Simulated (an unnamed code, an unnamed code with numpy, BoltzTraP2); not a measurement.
# Band extrema and thermoelectric coefficients of Bi2Te3 (Tellurobismuthite), part 2 of 3

How do electrons and holes move in Bi2Te3 (Tellurobismuthite)? Find the band edges, their curvature and the transport coefficients against doping.

unnamed code; DFT PBEsol, scalar-relativistic, plane waves, PAW.

So far, gap on the ground-state mesh (eV): step 2 (a first look on a coarse mesh) 0.239; step 3 (relaxing the atoms, k-mesh 9×9×9, smearing width 0.01 eV) 0.238; step 7 (k-mesh 9×9×9, smearing width 0.01 eV, other band count) 0.238.

**8. Transport from the interpolated bands**

The bands are interpolated by star functions and summed on a fine mesh. With rigid bands and one relaxation time τ, the Seebeck coefficient is free of τ and the conductivities scale with it.

This step: DFT PBEsol, scalar-relativistic, plane waves, PAW (unnamed code with numpy post-processing).

This step gave:

| Quantity | Value |
| --- | --- |
| hole density-of-states mass at 300 K | 0.114 m_e, all valleys |
| electron density-of-states mass at 300 K | 0.0913 m_e, all valleys; rough where light |
| gap used | 0.2376 eV |

Rigid bands, constant relaxation time; rows that the mesh does not resolve are left out; y agrees with x. Transport, by row, the first 40 of 48 rows:

```
T (K)  doping (cm^-3, + holes)  mu - E_VBM (eV)  S x (uV/K)  S z (uV/K)  sigma/tau x (1/(Ω m s))  sigma/tau z (1/(Ω m s))  kappa_e/tau x (W/(m K s))  kappa_e/tau z (W/(m K s))  S² sigma/tau x (W/(m K² s))  S² sigma/tau z (W/(m K² s))  R_H, B along z (cm³/C)  Lorenz number (1e-8 V²/K²)  conductivity mass (m_e)  minority/majority carriers  mean S with tau ~ 1/DOS (uV/K)
  300                 -1.00e21           0.7355       -48.7       -55.3                  1.35e20                  6.67e19                    9.56e14                    4.75e14                      3.20e11                      2.04e11                 5.76e-4                        2.37                    0.252                    4.30e-16                           -18.4
  300                 -3.00e20           0.6132       -76.2        -102                  4.55e19                  1.75e19                    3.63e14                    1.43e14                      2.65e11                      1.82e11                -6.13e-5                        2.67                    0.234                    1.60e-13                             0.8
  300                 -1.00e20           0.5179       -82.7       -99.5                  1.73e19                  5.18e18                    1.36e14                    4.64e13                      1.18e11                      5.13e10                 -0.0292                        2.67                    0.213                    1.90e-11                           -10.6
  300                 -3.00e19            0.433      -105.2      -103.7                  5.97e18                  1.68e18                    5.03e13                    1.62e13                      6.61e10                      1.81e10                  -0.147                        2.86                    0.186                     1.70e-9                            11.9
  300                 -1.00e19           0.3674      -108.3       -91.9                  2.43e18                  7.73e17                    2.20e13                    6.98e12                      2.85e10                       6.53e9                  -0.552                        3.02                     0.15                     6.50e-8                             2.5
  300                 -3.00e18           0.3026      -138.2        -123                  9.19e17                  3.29e17                    7.04e12                    2.31e12                      1.76e10                       4.98e9                   -2.06                        2.52                    0.117                     2.70e-6                           -56.6
  300                 -1.00e18           0.2577      -203.3      -189.5                  3.41e17                  1.29e17                    2.33e12                    7.89e11                      1.41e10                       4.64e9                   -6.31                        2.24                    0.104                     4.60e-5                            -129
  300                 -1.00e17           0.1889      -378.4      -366.3                  3.66e16                  1.43e16                    3.31e11                    1.13e11                       5.25e9                       1.92e9                   -62.1                        2.95                   0.0971                      0.0065                          -309.2
  300                  1.00e17           0.0579       452.1       435.3                  3.13e16                  1.10e16                    4.41e11                    1.58e11                       6.40e9                       2.07e9                    64.3                        4.72                    0.116                      0.0066                           322.4
  300                  1.00e18          -0.0062       287.3       273.6                  2.91e17                  9.87e16                    3.10e12                    1.10e12                      2.40e10                       7.39e9                    6.61                        3.57                    0.124                     5.50e-5                           146.7
  300                  3.00e18          -0.0418       231.5       223.2                  7.94e17                  2.59e17                    8.41e12                    2.99e12                      4.26e10                      1.29e10                    2.18                        3.57                    0.137                     4.70e-6                              71
  300                  1.00e19          -0.0847       196.7       199.3                  2.25e18                  7.04e17                    2.04e13                    7.25e12                      8.69e10                      2.80e10                   0.625                        3.09                    0.163                     2.70e-7                               6
  300                  3.00e19          -0.1265       158.9       169.3                  5.80e18                  1.82e18                    4.02e13                    1.46e13                      1.47e11                      5.22e10                   0.193                        2.36                    0.189                     1.80e-8                           -17.1
  300                  1.00e20          -0.1837        98.5       118.4                  1.61e19                  5.37e18                    9.97e13                    3.90e13                      1.56e11                      7.54e10                    0.05                        2.12                    0.225                    5.80e-10                            19.9
  300                  3.00e20           -0.265        53.6        76.8                  3.61e19                  1.54e19                    2.58e14                    1.14e14                      1.04e11                      9.10e10                 0.00899                         2.4                    0.289                    8.30e-12                            17.7
  300                  1.00e21          -0.3958        68.1        78.5                  9.03e19                  5.00e19                    7.73e14                    4.48e14                      4.18e11                      3.08e11                -0.00307                        2.88                    0.367                    1.60e-14                            -9.7
  600                 -1.00e21           0.7185       -94.9      -116.5                  1.29e20                  6.55e19                    1.76e15                    9.96e14                      1.16e12                      8.90e11                 5.08e-4                        2.32                    0.262                     8.90e-9                           -23.5
  600                 -3.00e20           0.5831        -139      -173.6                  4.40e19                  1.82e19                    6.91e14                    3.07e14                      8.50e11                      5.50e11                -0.00104                        2.65                    0.239                     4.10e-7                           -13.5
  600                 -1.00e20            0.482      -171.8      -211.1                  1.63e19                  5.67e18                    2.94e14                    1.22e14                      4.82e11                      2.53e11                 -0.0214                        3.09                    0.221                     8.70e-6                            -9.8
  600                 -3.00e19           0.3873      -210.1      -235.5                  5.55e18                  1.78e18                    1.15e14                    4.79e13                      2.45e11                      9.89e10                  -0.127                        3.58                    0.197                     1.80e-4                           -20.5
  600                 -1.00e19           0.3116      -247.6      -255.7                  2.10e18                  6.85e17                    4.97e13                    2.06e13                      1.29e11                      4.48e10                  -0.492                        4.09                    0.173                      0.0023                           -68.1
  600                 -3.00e18            0.239      -289.5      -285.6                  7.30e17                  2.46e17                    2.68e13                    1.07e13                      6.12e10                      2.01e10                    -1.7                        6.27                        -                       0.031                            -138
  600                 -1.00e18            0.188      -247.1      -233.5                  3.45e17                  1.19e17                    3.12e13                    1.20e13                      2.11e10                       6.47e9                   -3.14                        15.3                        -                         0.2                          -174.7
  600                 -1.00e17           0.1504       -55.4       -30.7                  2.44e17                  8.50e16                    3.95e13                    1.49e13                       7.48e8                     79900000                   -2.06                        27.3                        -                        0.84                          -140.7
  600                  1.00e17           0.1412          14        41.2                  2.37e17                  8.32e16                    4.03e13                    1.52e13                     46400000                       1.41e8                   -1.25                        28.6                        -                        0.84                          -117.3
  600                  1.00e18           0.1047       269.2       300.6                  2.83e17                  1.00e17                    3.52e13                    1.33e13                      2.05e10                       9.08e9                    1.68                        20.9                        -                        0.21                            22.4
  600                  3.00e18           0.0573       377.4       408.9                  5.55e17                  1.99e17                    2.46e13                    1.00e13                      7.91e10                      3.33e10                    1.63                        7.54                        -                       0.034                           146.5
  600                  1.00e19          -0.0062       330.6       364.1                  1.65e18                  5.96e17                    3.15e13                    1.46e13                      1.81e11                      7.90e10                   0.562                        3.32                    0.217                      0.0031                             126
  600                  3.00e19          -0.0693       259.5       296.3                  4.60e18                  1.69e18                    7.13e13                    3.47e13                      3.10e11                      1.49e11                   0.173                        2.71                    0.233                     3.10e-4                            72.7
  600                  1.00e20          -0.1478         185       225.5                  1.35e19                  5.35e18                    2.05e14                    1.03e14                      4.63e11                      2.72e11                  0.0414                        2.64                    0.261                     2.00e-5                            36.8
  600                  3.00e20          -0.2388       134.8       174.8                  3.38e19                  1.56e19                    5.81e14                    3.11e14                      6.14e11                      4.78e11                 0.00643                        2.95                    0.305                     1.20e-6                            26.5
  600                  1.00e21          -0.3679       121.6       151.1                  9.25e19                  5.42e19                    1.56e15                    9.81e14                      1.37e12                      1.24e12                -0.00213                        2.85                    0.354                     2.90e-8                             8.2
  900                 -1.00e21           0.6889      -131.8      -168.5                  1.20e20                  6.55e19                    2.27e15                    1.49e15                      2.09e12                      1.86e12                 4.96e-4                        2.19                    0.276                     5.60e-6                           -28.2
  900                 -3.00e20           0.5384      -191.5      -236.8                  4.10e19                  1.88e19                    9.10e14                    4.89e14                      1.50e12                      1.05e12                -0.00125                        2.54                    0.252                     1.30e-4                           -25.8
  900                 -1.00e20           0.4237      -244.9      -296.1                  1.50e19                  6.10e18                    4.08e14                    2.04e14                      8.99e11                      5.35e11                 -0.0161                        3.14                    0.235                      0.0017                           -38.4
  900                 -3.00e19           0.3141      -293.6      -338.6                  5.07e18                  1.94e18                    2.27e14                    1.16e14                      4.37e11                      2.23e11                 -0.0873                        5.25                    0.215                       0.023                           -81.3
  900                 -1.00e19           0.2336      -265.9      -282.3                  2.29e18                  8.77e17                    2.56e14                    1.35e14                      1.62e11                      6.99e10                  -0.207                        13.2                        -                        0.16                          -117.8
  900                 -3.00e18           0.1853      -141.4      -118.2                  1.62e18                  6.39e17                    3.17e14                    1.64e14                      3.24e10                       8.92e9                  -0.196                        22.9                        -                        0.55                          -120.9
  900                 -1.00e18           0.1695       -75.4       -37.9                  1.52e18                  6.10e17                    3.32e14                    1.70e14                       8.66e9                       8.76e8                  -0.149                        25.4                        -                        0.82                          -110.5
  900                 -1.00e17           0.1622       -42.3         1.2                  1.50e18                  6.04e17                    3.37e14                    1.71e14                       2.68e9                       822000                  -0.121                        26.1                        -                        0.98                          -103.7
```

Mean of the diagonal. Table of Seebeck coefficient by p-type doping:

```
p-type doping (cm^-3)  300 K (μV/K)  600 K (μV/K)  900 K (μV/K)
               1.0e17           446            23         -19.8
               1.0e18           283           280          16.3
               3.0e18           229           388          94.4
               1.0e19           198           342           275
               3.0e19           162           272           346
               1.0e20           105           198           291
               3.0e20          61.3           148           229
               1.0e21          71.5           131           177
```

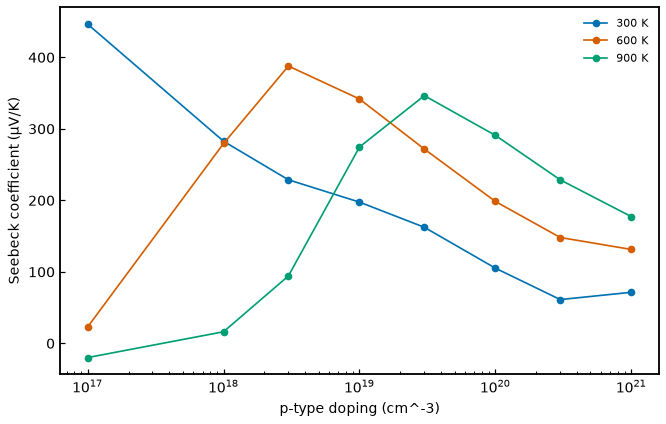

Seebeck coefficient against p-type doping.

The density of states has structure finer than the step of the table below, so its rows give means over 0.2 eV, whole bins alone (the curve runs from -1.5 to 1.72 eV). Peaks (eV: height): -1.00: 5.36, -0.64: 5.73, 1.22: 5.33.

The density of states by energy, zero at the valence-band maximum; means over each step:

```
energy (eV)  density of states (states/eV/cell)
       -1.4                                3.96
       -1.2                                4.28
       -1.0                                5.12
       -0.8                                4.58
       -0.6                                4.68
       -0.4                                1.79
       -0.2                               0.333
        0.0                             0.00420
        0.2                             0.00150
        0.4                              0.0563
        0.6                               0.547
        0.8                                1.86
        1.0                                4.02
        1.2                                4.97
        1.4                                4.70
        1.6                                3.81
```

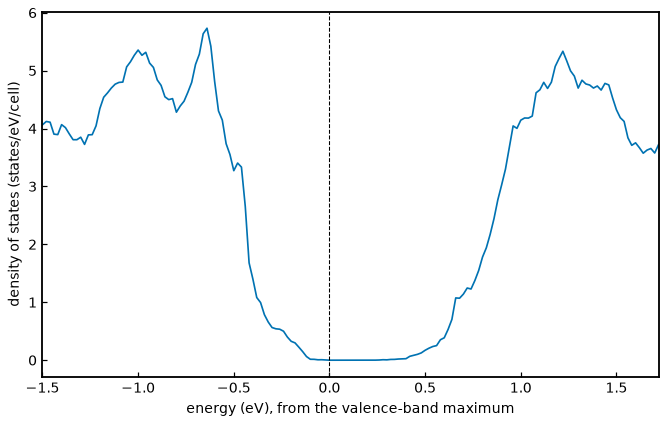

Density of states, plotted against energy.

The hot, lightly doped rows show conduction by both carriers. Its onset is set by the gap, which a semilocal level does not get right.

Settings: bands on 18×18×18 points, 3221 star functions (5 a point), sums on 120×120×120; no shift of the gap.

The thermal density-of-states mass of electrons, 0.091 mₑ, agrees with 0.086 mₑ from the curvature and the valley count.

Measured cost of this study's runs, whether or not they are used above (unnamed code, PBEsol, Bi2Te3, 5 atoms, cutoff 420 eV), all on 4 threads of Arm Neoverse V2, shared host:

| run | k-mesh | dense mesh | runs | wall time |
| --- | --- | --- | --- | --- |
| SCF | 6×6×6 | – | 1 | 3.6 s |
| relaxation of atoms | 9×9×9 | – | 1 | 50 s |
| SCF, dense-mesh levels and bands, from a saved state | 9×9×9 | 18×18×18 | 1 | 65 s |
| SCF and states at listed k-points, from a saved state | 9×9×9 | – | 3 | 13 to 35 s each |

[end of part 2 of 3]

[Launcher and loader lines and one remark on files are left out of these logs.]

[Logs are printed without paths, hosts, clocks, repeated set-up lines and the standing remarks that a program may print on its own settings, such as how far it seeks lower states.]

[Hosts, paths, dates, database ids (printed as entryN), source tags and the programs' standing remarks are cut or masked in the printed files.]
